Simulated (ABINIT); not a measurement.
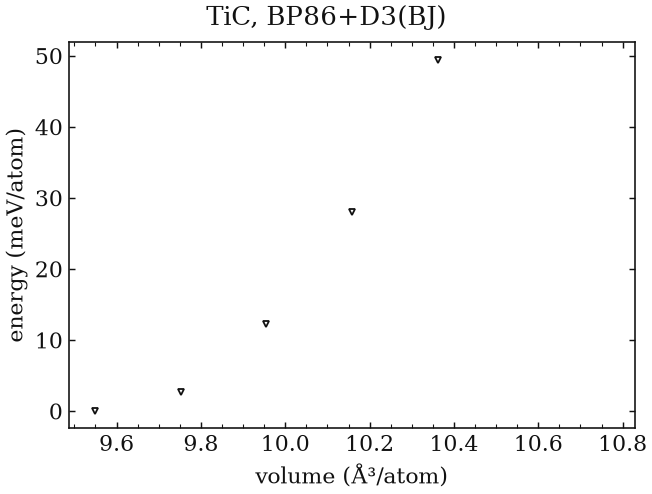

The plot gives the computed energy against volume for TiC, space group Fm-3m (No. 225).

Cell as given: a = 3.063 Å, b = 3.063 Å, c = 3.063 Å, α = 60.00°, β = 60.00°, γ = 60.00°; 2 atoms.

Calculation (ABINIT 10.8.3): plane-wave DFT, no spin polarisation; energies at scaled volumes of the given cell, shape and fractions fixed, counted from the fit's minimum, third-order Birch-Murnaghan fit. Level: BP86 with D3(BJ).

```json
{"setting": "k mesh", "value": "11×11×11"}
{"setting": "occupations", "value": "Fermi–Dirac"}
{"setting": "smearing width", "value": "0.05 eV"}
{"setting": "potentials", "value": "JTH PAW PBE v2.0"}
{"setting": "wave cutoff", "value": "517 eV"}
{"setting": "program settings", "value": "ecut fine grid 1034.03 eV"}
```

The points at volume 10.56 Å³/atom and 10.77 Å³/atom are left out of the plot. What values does the calculation give there?

| volume (Å³/atom) | energy (meV/atom) |
| --- | --- |
| 10.56 | 76 |
| 10.77 | 106 |

Note: the fit and the printed pressures don't fully agree, or the minimum lies near the end of the range; pressures at fixed basis lie under the slope of the energies.

Cost: the BP86+D3(BJ) equation of state behind this (2 atoms in its input) took 1.7 min of wall time on one thread of Arm Neoverse V1. Command: `abinit run.abi > log 2>&1`. The host was shared with other jobs.
